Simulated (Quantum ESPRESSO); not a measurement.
# ZnO (P6_3mc): phonons against volume

Wanted: mode Grüneisen parameters of ZnO and a free-energy fit over volumes.

Method: DFT LDA, scalar-relativistic, plane waves, GBRV ultrasoft pseudopotentials, in Quantum ESPRESSO 7.5.

Experimental background.

“Local structures of polar wurtzites Zn1-xMgxO studied by Raman and 67Zn/25Mg NMR spectroscopies and by total neutron scattering” (2008, arxiv:0808.0492) reports for ZnO, wurtzite, by time-of-flight neutron powder diffraction (polycrystalline, from oxalate precursor, 298 K): lattice constant a (a, Rietveld) 3.24945 ± 1e-05 Å; lattice constant c (c, Rietveld) 5.20574 ± 3e-05 Å.

### 1. The structure

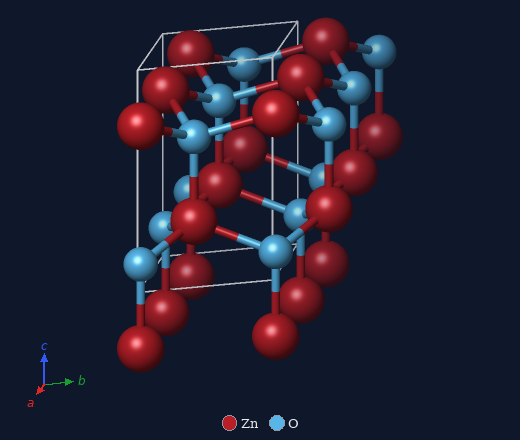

The starting structure, seen slightly off an axis (zinc red, oxygen blue). 3×2×1 cells are drawn. Some periodic images of atoms are drawn too.

Structure file:

```cif
data_structure
_symmetry_space_group_name_H-M 'P6_3mc'
_symmetry_Int_Tables_number 186
_cell_length_a 3.2493
_cell_length_b 3.2493
_cell_length_c 5.2057
_cell_angle_alpha 90.000
_cell_angle_beta 90.000
_cell_angle_gamma 120.000
_cell_volume 47.60
loop_
_atom_site_label
_atom_site_type_symbol
_atom_site_symmetry_multiplicity
_atom_site_Wyckoff_symbol
_atom_site_fract_x
_atom_site_fract_y
_atom_site_fract_z
_atom_site_occupancy
Zn1 Zn 2 b 0.33333 0.66667 0.50000 1
O1 O 2 b 0.66667 0.33333 0.37901 1
```

### 2. Probe on a coarse mesh

Before spending time, one coarse run tells the gap and the pressure of the starting cell.

File probe.in:

```
 &control
    calculation='scf',
    prefix='x',
    outdir='./tmp',
    pseudo_dir='./pseudo',
    tprnfor=.true.,
    tstress=.true.,
    verbosity='high',
 /
 &system
    ibrav=0,
    nat=4,
    ntyp=2,
    ecutwfc=45.0,
    ecutrho=270.0,
    occupations='smearing',
    smearing='gaussian',
    degauss=0.01,
 /
 &electrons
    conv_thr=1.0d-07,
    mixing_beta=0.7,
    electron_maxstep=100,
 /
ATOMIC_SPECIES
 Zn     65.3800  Zn.upf
 O      15.9990  O.upf
CELL_PARAMETERS angstrom
     3.249308000    0.000000000    0.000000000
    -1.624654000    2.813983273    0.000000000
     0.000000000    0.000000000    5.205709000
ATOMIC_POSITIONS crystal
 Zn     0.333333333   0.666666667   0.500000000
 Zn     0.666666667   0.333333333   0.000000000
 O      0.666666667   0.333333333   0.379010000
 O      0.333333333   0.666666667   0.879010000
K_POINTS automatic
 6 6 4 0 0 0
```

Launch:

```
$ OMP_NUM_THREADS=1 mpirun -n 8 pw.x -nk 8 -in probe.in > probe.out
```

The program printed:

```text
Program PWSCF v.7.5

     This program is part of the open-source Quantum ESPRESSO suite
     for quantum simulation of materials; please cite
         "P. Giannozzi et al., J. Phys.:Condens. Matter 21 395502 (2009);
         "P. Giannozzi et al., J. Phys.:Condens. Matter 29 465901 (2017);
         "P. Giannozzi et al., J. Chem. Phys. 152 154105 (2020);
     in publications or presentations arising from this work. More details at

     Message from routine setup:
     using ibrav=0 with symmetry is DISCOURAGED, use correct ibrav instead

     G-vector sticks info
     --------------------
     sticks:   dense  smooth     PW     G-vecs:    dense   smooth      PW
     Sum         703     463    151                24045    13093    2297

     Using Slab Decomposition

     bravais-lattice index     =            0
     lattice parameter (alat)  =       6.1403  a.u.
     unit-cell volume          =     321.2099 (a.u.)^3
     number of atoms/cell      =            4
     number of atomic types    =            2
     number of electrons       =        52.00
     number of Kohn-Sham states=           31
     kinetic-energy cutoff     =      45.0000  Ry
     charge density cutoff     =     270.0000  Ry
     scf convergence threshold =      1.0E-07
     mixing beta               =       0.7000
     number of iterations used =            8  plain     mixing
     Exchange-correlation= SLA  PZ   NOGX NOGC
                           (   1   1   0   0   0   0   0)

     celldm(1)=   6.140302  celldm(2)=   0.000000  celldm(3)=   0.000000
     celldm(4)=   0.000000  celldm(5)=   0.000000  celldm(6)=   0.000000

     crystal axes: (cart. coord. in units of alat)
               a(1) = (   1.000000   0.000000   0.000000 )
               a(2) = (  -0.500000   0.866025   0.000000 )
               a(3) = (   0.000000   0.000000   1.602098 )

     reciprocal axes: (cart. coord. in units 2 pi/alat)
               b(1) = (  1.000000  0.577350 -0.000000 )
               b(2) = (  0.000000  1.154701  0.000000 )
               b(3) = (  0.000000 -0.000000  0.624182 )

     PseudoPot. # 1 for Zn read from file:
     ./pseudo/Zn.upf
     Pseudo is Ultrasoft, Zval = 20.0
     Using radial grid of  943 points,  6 beta functions with:
                l(1) =   0
                l(2) =   0
                l(3) =   1
                l(4) =   1
                l(5) =   2
                l(6) =   2
     Q(r) pseudized with  8 coefficients,  rinner =    1.100   1.100   1.100
                                                       1.100   1.100

     PseudoPot. # 2 for O  read from file:
     ./pseudo/O.upf
     Pseudo is Ultrasoft + core correction, Zval =  6.0
     Using radial grid of  737 points,  5 beta functions with:
                l(1) =   0
                l(2) =   0
                l(3) =   1
                l(4) =   1
                l(5) =   2
     Q(r) pseudized with  8 coefficients,  rinner =    0.900   0.900   0.900
                                                       0.900   0.900

     atomic species   valence    mass     pseudopotential
     Zn               20.00    65.38000     Zn( 1.00)
     O                 6.00    15.99900     O ( 1.00)

     12 Sym. Ops. (no inversion) found ( 6 have fractional translation)

                                    s                        frac. trans.

      isym =  1     identity

 cryst.   s( 1) = (     1          0          0      )
                  (     0          1          0      )
                  (     0          0          1      )

 cart.    s( 1) = (  1.0000000  0.0000000  0.0000000 )
                  (  0.0000000  1.0000000  0.0000000 )
                  (  0.0000000  0.0000000  1.0000000 )

      isym =  2     180 deg rotation - cart. axis [0,0,1]

 cryst.   s( 2) = (    -1          0          0      )    f =(  0.0000000 )
                  (     0         -1          0      )       (  0.0000000 )
                  (     0          0          1      )       (  0.5000000 )

 cart.    s( 2) = ( -1.0000000  0.0000000  0.0000000 )    f =(  0.0000000 )
                  (  0.0000000 -1.0000000  0.0000000 )       (  0.0000000 )
                  (  0.0000000  0.0000000  1.0000000 )       (  0.8010489 )

      isym =  3      60 deg rotation - cryst. axis [0,0,1]

 cryst.   s( 3) = (     1          1          0      )    f =(  0.0000000 )
                  (    -1          0          0      )       (  0.0000000 )
                  (     0          0          1      )       (  0.5000000 )

 cart.    s( 3) = (  0.5000000 -0.8660254  0.0000000 )    f =(  0.0000000 )
                  (  0.8660254  0.5000000  0.0000000 )       (  0.0000000 )
                  (  0.0000000  0.0000000  1.0000000 )       (  0.8010489 )

      isym =  4      60 deg rotation - cryst. axis [0,0,-1]

 cryst.   s( 4) = (     0         -1          0      )    f =(  0.0000000 )
                  (     1          1          0      )       ( -0.0000000 )
                  (     0          0          1      )       (  0.5000000 )

 cart.    s( 4) = (  0.5000000  0.8660254  0.0000000 )    f =(  0.0000000 )
                  ( -0.8660254  0.5000000  0.0000000 )       ( -0.0000000 )
                  (  0.0000000  0.0000000  1.0000000 )       (  0.8010489 )

      isym =  5     120 deg rotation - cryst. axis [0,0,1]

 cryst.   s( 5) = (     0          1          0      )
                  (    -1         -1          0      )
                  (     0          0          1      )

 cart.    s( 5) = ( -0.5000000 -0.8660254  0.0000000 )
                  (  0.8660254 -0.5000000  0.0000000 )
                  (  0.0000000  0.0000000  1.0000000 )

      isym =  6     120 deg rotation - cryst. axis [0,0,-1]

 cryst.   s( 6) = (    -1         -1          0      )
                  (     1          0          0      )
                  (     0          0          1      )

 cart.    s( 6) = ( -0.5000000  0.8660254  0.0000000 )
                  ( -0.8660254 -0.5000000  0.0000000 )
                  (  0.0000000  0.0000000  1.0000000 )

      isym =  7     inv. 180 deg rotation - cart. axis [0,1,0]

 cryst.   s( 7) = (     1          0          0      )    f =(  0.0000000 )
                  (    -1         -1          0      )       (  0.0000000 )
                  (     0          0          1      )       (  0.5000000 )

 cart.    s( 7) = (  1.0000000  0.0000000  0.0000000 )    f =(  0.0000000 )
                  (  0.0000000 -1.0000000  0.0000000 )       (  0.0000000 )
                  (  0.0000000  0.0000000  1.0000000 )       (  0.8010489 )

      isym =  8     inv. 180 deg rotation - cart. axis [1,0,0]

[...]
-114.2336-114.2336 -68.8933 -68.8933 -68.8912 -68.8912 -68.8906 -68.8906
[...]
occupation numbers
[...]
k = 0.1667 0.4811 0.0000 (  1646 PWs)   bands (ev):

  -114.2336-114.2336 -68.8937 -68.8926 -68.8921 -68.8919 -68.8914 -68.8907
[...]
occupation numbers
[...]
k = 0.1667 0.4811 0.1560 (  1629 PWs)   bands (ev):

  -114.2336-114.2336 -68.8936 -68.8930 -68.8919 -68.8916 -68.8912 -68.8907
[...]
occupation numbers
[...]
k = 0.1667 0.4811-0.3121 (  1626 PWs)   bands (ev):

  -114.2336-114.2336 -68.8935 -68.8935 -68.8916 -68.8916 -68.8909 -68.8909
[...]
7.0864   7.0864  14.5277  14.5277  16.8409  16.8409  18.4803

     occupation numbers
[...]
1.0000   1.0000   0.0000   0.0000   0.0000   0.0000   0.0000

          k = 0.3333 0.5774 0.0000 (  1632 PWs)   bands (ev):

  -114.2336-114.2336 -68.8931 -68.8931 -68.8920 -68.8917 -68.8917 -68.8910
[...]
6.4226   6.6326  15.9009  15.9310  15.9310  16.3684  19.0384

     occupation numbers
[...]
1.0000   1.0000   0.0000   0.0000   0.0000   0.0000   0.0000

          k = 0.3333 0.5774 0.1560 (  1638 PWs)   bands (ev):

  -114.2336-114.2336 -68.8934 -68.8934 -68.8918 -68.8915 -68.8915 -68.8912
[...]
6.7841   6.7841  16.0262  16.0262  16.0278  16.3397  17.9781

     occupation numbers
     1.0000   1.0000   1.0000   1.0000   1.0000   1.0000   1.0000   1.0000
     1.0000   1.0000   1.0000   1.0000   1.0000   1.0000   1.0000   1.0000
     1.0000   1.0000   1.0000   1.0000   1.0000   1.0000   1.0000   1.0000
     1.0000   1.0000   0.0000   0.0000   0.0000   0.0000   0.0000

          k = 0.3333 0.5774-0.3121 (  1620 PWs)   bands (ev):

  -114.2336-114.2336 -68.8934 -68.8934 -68.8915 -68.8915 -68.8913 -68.8913
    -8.4785  -8.4785   2.5552   2.5552   2.8071   2.8071   3.3518   3.3518
     3.7661   3.7661   4.3036   4.3036   4.6013   4.6013   5.6405   5.6405
     7.1287   7.1287  16.2296  16.2296  16.2631  16.2631  17.0404

     occupation numbers
     1.0000   1.0000   1.0000   1.0000   1.0000   1.0000   1.0000   1.0000
     1.0000   1.0000   1.0000   1.0000   1.0000   1.0000   1.0000   1.0000
     1.0000   1.0000   1.0000   1.0000   1.0000   1.0000   1.0000   1.0000
     1.0000   1.0000   0.0000   0.0000   0.0000   0.0000   0.0000

     the Fermi energy is     8.7508 ev

!    total energy              =    -987.19361948 Ry
     estimated scf accuracy    <       0.00000001 Ry
     smearing contrib. (-TS)   =      -0.00000006 Ry
     internal energy E=F+TS    =    -987.19361942 Ry

     The total energy is F=E-TS. E is the sum of the following terms:
     one-electron contribution =    -805.72570139 Ry
     hartree contribution      =     423.55991669 Ry
     xc contribution           =     -97.60170002 Ry
     ewald contribution        =    -507.42613470 Ry

     convergence has been achieved in   8 iterations

     Forces acting on atoms (cartesian axes, Ry/au):

     atom    1 type  1   force =     0.00000000    0.00000000   -0.00215019
     atom    2 type  1   force =     0.00000000    0.00000000   -0.00215019
     atom    3 type  2   force =     0.00000000    0.00000000    0.00215019
     atom    4 type  2   force =     0.00000000    0.00000000    0.00215019
     The non-local contrib.  to forces
     atom    1 type  1   force =     0.00000000    0.00000000   -0.04699800
     atom    2 type  1   force =     0.00000000    0.00000000   -0.04699800
     atom    3 type  2   force =     0.00000000    0.00000000   -0.01173227
     atom    4 type  2   force =    -0.00000000   -0.00000000   -0.01173227
     The ionic contribution  to forces
     atom    1 type  1   force =     0.00000006   -0.00000003   -0.16216408
     atom    2 type  1   force =    -0.00000006    0.00000003   -0.16216408
     atom    3 type  2   force =    -0.00000005    0.00000003    0.16216408
     atom    4 type  2   force =     0.00000005   -0.00000003    0.16216408
     The local contribution  to forces
     atom    1 type  1   force =     0.00000097   -0.00000056    0.20703206
     atom    2 type  1   force =    -0.00000291    0.00000168    0.20703200
     atom    3 type  2   force =    -0.00000015    0.00000009   -0.14831870
     atom    4 type  2   force =     0.00000005   -0.00000003   -0.14831879
     The core correction contribution to forces
[...]
The Hubbard contrib.    to forces
     atom    1 type  1   force =     0.00000000    0.00000000    0.00000000
     atom    2 type  1   force =     0.00000000    0.00000000    0.00000000
     atom    3 type  2   force =     0.00000000    0.00000000    0.00000000
     atom    4 type  2   force =     0.00000000    0.00000000    0.00000000
     The SCF correction term to forces
     atom    1 type  1   force =    -0.00000000    0.00000000   -0.00002965
     atom    2 type  1   force =     0.00000000   -0.00000000   -0.00002965
     atom    3 type  2   force =     0.00000000   -0.00000000    0.00000604
     atom    4 type  2   force =    -0.00000000    0.00000000    0.00000604

     Total force =     0.004300     Total SCF correction =     0.000043

     Computing stress (Cartesian axis) and pressure

          total   stress  (Ry/bohr**3)                   (kbar)     P=      -66.06
  -0.00048812   0.00000000   0.00000000          -71.80        0.00        0.00
   0.00000000  -0.00048812   0.00000000            0.00      -71.80        0.00
   0.00000000   0.00000000  -0.00037099            0.00        0.00      -54.58

     kinetic stress (kbar)  33605.84     -0.00      0.00
                                0.00  33605.84      0.00
                                0.00      0.00  33636.68

     local   stress (kbar)  -2992.12     -0.00      0.00
                               -0.00  -2992.12     -0.00
                                0.00     -0.00  -9040.35

     nonloc. stress (kbar)  -1731.63      0.00      0.00
                                0.00  -1731.63      0.00
                               -0.00      0.00  -1736.70

     hartree stress (kbar)  63743.17     -0.00     -0.00
                               -0.00  63743.17     -0.00
                               -0.00     -0.00  66492.19

     exc-cor stress (kbar) -13886.32      0.00      0.00
                                0.00 -13886.32      0.00
                                0.00      0.00 -13886.32

     corecor stress (kbar)   -251.54     -0.00     -0.00
                               -0.00   -251.54      0.00
                               -0.00      0.00   -251.60

     ewald   stress (kbar) -78559.21      0.00     -0.00
                                0.00 -78559.21      0.00
                               -0.00      0.00 -75268.47

     hubbard stress (kbar)      0.00      0.00      0.00
                                0.00      0.00      0.00
                                0.00      0.00      0.00

     DFT-D   stress (kbar)      0.00      0.00      0.00
[...]
XDM     stress (kbar)      0.00      0.00      0.00
[...]
dft-nl  stress (kbar)      0.00      0.00      0.00
                                0.00      0.00      0.00
                                0.00      0.00      0.00

     TS-vdW  stress (kbar)      0.00      0.00      0.00
                                0.00      0.00      0.00
                                0.00      0.00      0.00

     MDB     stress (kbar)      0.00      0.00      0.00
                                0.00      0.00      0.00
                                0.00      0.00      0.00

     3D-RISM stress (kbar)      0.00      0.00      0.00
                                0.00      0.00      0.00
                                0.00      0.00      0.00

     Writing all to output data dir ./tmp/x.save/ :
     XML data file, charge density, pseudopotentials, collected wavefunctions

   JOB DONE.
```

It took 3.1 s on 8 MPI ranks of Arm Neoverse V2, shared host.

A gap read on the k-mesh alone can miss the band edges.

This step gave:

* volume per atom: 11.90 Å³
* pressure: -6.606 GPa
* gap on the k-mesh: 0.7439 eV

Force by atom:

```csv
atom,x (eV/Å),y (eV/Å),z (eV/Å),size
Zn1,0.0000,0.0000,-0.0553,0.0553
Zn2,0.0000,0.0000,-0.0553,0.0553
O3,0.0000,0.0000,0.0553,0.0553
O4,0.0000,0.0000,0.0553,0.0553
```

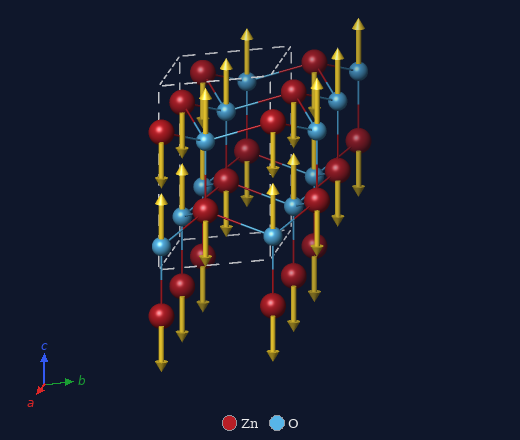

Force as arrows, the longest 0.0553 eV/Å. 3×2×1 cells are drawn. Some periodic images of atoms are drawn too.

The start is under -6.6 GPa at this level and looks like an insulator or semiconductor on this mesh.

(Part 1 of 8 ends here.)

[Logs are printed without paths, hosts, clocks, repeated set-up lines and the standing remarks that a program may print on its own settings, such as how far it seeks lower states.]

[Hosts, paths, dates, database ids (printed as entryN), source tags and the programs' standing remarks are cut or masked in the printed files.]

[A step with changed settings may run another functional than the one named; its input shows which.]

[Of the runs on displaced cells, only some may be shown.]
